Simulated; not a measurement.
# Magnetic state of CrPbO3 from several starts, part 2 of 2

A self-consistent run ends on one state, which hangs on the start. Several orders of CrPbO3 are therefore started and their energies compared.

Plane-wave spin-polarised DFT; first run at PBE with U = 3.5 eV on Cr d; each input names its own settings.

So far, largest site moment (μB): step 2 (order 1, typed as ferro +) 2.23; step 3 (order 2, typed as antiferro q=(0,0,1/2) +−) 2.20.

**4. Order 3, typed as antiferro q=(1/2,1/2,1/2) +− (continued)**

Level of this step: PBE with U = 3.5 eV on Cr d; plane-wave spin-polarised DFT, collinear, PAW, self-consistent single point; PAW set soft_1.

Site moment by atom:

| atom | site moment (μB) |
| --- | --- |
| Cr1 | 2.23 |
| Cr2 | -2.23 |
| Pb3 | 0.00 |
| Pb4 | 0.00 |
| O5 | 0.00 |
| O6 | 0.00 |
| O7 | 0.00 |
| O8 | 0.00 |
| O9 | 0.00 |
| O10 | 0.00 |

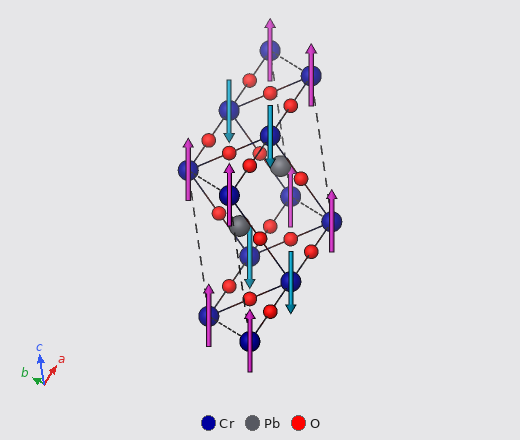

Site moment as arrows, the longest 2.23 μB. Up and down stand for the sign. Arrows give size and sign along the axis of quantisation, drawn up and down the page. The two directions have two colours. Some periodic images of atoms are drawn too.

The run ends antiferromagnetic, with moments up to 2.23 μB, 22.1 meV an atom above the first run in free energy.

**5. Start 4: antiferro q=(0,1/2,1/2) +−**

To compare like with like, the orbital state of the lowest run so far is carried over.

The cell is doubled to 10 atoms to hold this order.

This run holds the same structure in another cell (a 8.022 → 4.011 Å, b 5.673 → 8.022 Å, α 60.0 → 45.0°, β 45.0 → 90.0°, γ 45.0 → 90.0°).

File input.yaml:

```yaml
crystal:
  lattice:
    - [4.0112, 0.0, 0.0]
    - [0.0, 8.0224, 0.0]
    - [0.0, 4.0112, 4.0112]
  atoms:
    - { symbol: Cr, position: [0.0, 0.0, 0.0], spin: 3.0 }
    - { symbol: Cr, position: [0.0, 0.5, 0.0], spin: -3.0 }
    - { symbol: Pb, position: [0.5, 0.0, 0.5] }
    - { symbol: Pb, position: [0.5, 0.5, 0.5] }
    - { symbol: O, position: [0.0, 0.75, 0.5] }
    - { symbol: O, position: [0.0, 0.25, 0.5] }
    - { symbol: O, position: [0.0, 0.25, 0.0] }
    - { symbol: O, position: [0.0, 0.75, 0.0] }
    - { symbol: O, position: [0.5, 0.0, 0.0] }
    - { symbol: O, position: [0.5, 0.5, 0.0] }
magnetization:
  spin_polarized: true
kpoints:
  mp_grid: { grid: [6, 3, 6] }
hamiltonian:
  xc: pbe
  hubbard:
    occupation_matrices:
      a0_more:
        matrix:
          - [0.3601, 0.0, 0.0, 0.0, 0.0]
          - [0.0, 0.9114, 0.0, 0.0, 0.0]
          - [0.0, 0.0, 0.9114, 0.0, 0.0]
          - [0.0, 0.0, 0.0, 0.3601, 0.0]
          - [0.0, 0.0, 0.0, 0.0, 0.9114]
      a0_less:
        matrix:
          - [0.2592, 0.0, 0.0, 0.0, 0.0]
          - [0.0, 0.1075, 0.0, 0.0, 0.0]
          - [0.0, 0.0, 0.1075, 0.0, 0.0]
          - [0.0, 0.0, 0.0, 0.2592, 0.0]
          - [0.0, 0.0, 0.0, 0.0, 0.1075]
    sites:
      - { site: 0, l: d, u_eff: 3.5, starting_ns: [{ spin: up, occupation_matrix: a0_more }, { spin: down, occupation_matrix: a0_less }] }
      - { site: 1, l: d, u_eff: 3.5, starting_ns: [{ spin: up, occupation_matrix: a0_less }, { spin: down, occupation_matrix: a0_more }] }
    projectors: ortho-atomic
  pseudopotentials: { kind: paw, paw: { folder: soft_1 } }
scf:
  occupations: { method: fermi_dirac, width: 0.05 }
  lower_state_search: "off"
checkpoint:
  write: ground.run
  compress: false
  write_wavefunctions: false
  write_every: 100000
```

Launch:

```
$ dft run input.yaml --threads 4 --pin off --max-ram 8192MiB --backend cpu --events-out ev --progress --plain --runs-dir out
```

Numbers of over 12 decimals in the logs are rounded to 6 here.

The program printed:

```text
[...]
Crystal: 10 atoms, lattice volume = 129.078 Å³
Basis set: ecut = 420 eV, 2497 PW (Γ)
Bands: 59, of which v1, the nominal top of the filled ones, is band 46 counted from 1 (45 counted from 0)
Symmetry: 16 space group operations
[...]
k-points: 24 of 108
[...]
Starting moments: Σ|m| = 6 μB on 2 of 10 sites
[...]
Free energy (F): -33971.700956 eV
[...]
Internal energy: -33971.641457 eV  (E = F + TS)
E sigma→0 (E₀):  -33971.671206 eV
Entropy (-TS):   -0.059499 eV (-5.950 meV/atom)
Fermi energy:    9.630107 eV
[...]
--- Specified on-site occupations, and those of the state reported ---
  electrons in the specified blocks: 8.5906 specified, 8.6130 found
[...]
Occupation matrices written to <dir>
[key lines of the parts left out:]
SCF converged after 17 iterations
Magnetization: 0.0000 μB (46.0000 up, 46.0000 down)
```

Run time: 4.1 s. Hardware: 4 threads of Intel Xeon at 2.60GHz (Ice Lake), shared host; peak memory 0.76 GiB; 15 s of CPU time.

The run ends antiferromagnetic, with moments up to 2.22 μB, 15.9 meV an atom above the first run in free energy.

**6. Energies of the orders**

Lowest of the starts tried; no proof of the ground state. Ranking, by row:

| typed order | final state | order kept | energy over the lowest (meV an atom) | energy (meV a magnetic atom) | largest moment (μB) | net moment (μB a cell) | atoms |
| --- | --- | --- | --- | --- | --- | --- | --- |
| ferro + | ferromagnetic | yes | 0 | 0 | 2.229 | 2.001 | 5 |
| antiferro q=(0,1/2,1/2) +- | antiferromagnetic | yes | 15.94 | 79.7 | 2.221 | 0 | 10 |
| antiferro q=(0,0,1/2) +- | antiferromagnetic | yes | 16.4 | 82.01 | 2.201 | 0 | 10 |
| antiferro q=(1/2,1/2,1/2) +- | antiferromagnetic | yes | 22.13 | 110.6 | 2.227 | 0 | 10 |

**7. Against a Heisenberg model**

Couplings from a run on the lowest state (constrained moments), the nearest shells, then any above a tenth of the largest J:

| pair | distance (Å) | mean J (meV) | range within the shell (meV) |
| --- | --- | --- | --- |
| Cr–Cr | 4.01 | 3.94 | 0 |
| Cr–Cr | 5.67 | 2.19 | 0 |
| Cr–Cr | 6.95 | 1.44 | 0 |
| Cr–Cr | 8.02 | -0.169 | 0 |
| Cr–Cr | 8.97 | 0.0582 | 0 |

With E = −Σ J e·e over ordered pairs, summed pair by pair out to 9.83 Å, the orders cost (meV a magnetic atom):

| typed order | self-consistent | from the couplings |
| --- | --- | --- |
| ferro + | 0.0 | 0.0 |
| antiferro q=(0,1/2,1/2) +- | 79.7 | 68.5 |
| antiferro q=(0,0,1/2) +- | 82.0 | 74.8 |
| antiferro q=(1/2,1/2,1/2) +- | 110.6 | 73.1 |

**8. Results**

```yaml
lowest_state_found: ferromagnetic (typed ferro +)
largest_site_moment_in_that_state: 2.23 μB
net_moment_a_cell_in_that_state: 2 μB
next_state: antiferromagnetic, 79.7 meV a magnetic atom higher
```

What this shows: Of the runs that finished, the ferromagnetic state from the start «ferro +» lies lowest, with moments up to 2.23 μB, 80 meV a magnetic atom below the next, an antiferromagnetic state. The moments on Cr change by no more than 2 % between the orders, so they keep their size. The couplings rank the orders otherwise than the self-consistent runs; why was not tested.

What this leaves open: Only free energies at a smearing of 0.05 eV are compared; with states at the Fermi level the differences shift at zero width. Only 4 distinct collinear end states were compared; further patterns, canted and longer-period orders are not in the ranking. Computed site moments are spin alone, inside a sphere; measured ones hold the orbital part as well. The cell is a database entry; whether it is the phase that this substance takes at low temperature was not checked, so the results belong to this structure alone. This state has no gap, for one spin at least. Whether the real crystal is a metal was not checked: correlation or a distortion that this level or cell lacks can open a gap in such compounds, and a U can create order in a metal.

Comparison with the measured values:

```
        quantity  measured  PBE with U = 3.5 eV on Cr d
moment (Cr) (μB)       2.2                2.23 (+1.3 %)
```

Measured values from arxiv:2410.11649 (2024).

How well it matches: The moment is off by +1.3 %. No cell relaxation is part of this session.

[Logs and program files are shortened in this print: banners, set-up blocks, solver, clock and traceback lines can be left out without a mark of their own.]

[Logs are printed without paths, hosts, clocks, repeated set-up lines and the standing remarks that a program may print on its own settings, such as how far it seeks lower states.]

[Hosts, paths, dates, database ids (printed as entryN), source tags and the programs' standing remarks are cut or masked in the printed files.]

[Where a cell is said to come from a database of computed structures, the database is the Materials Project.]
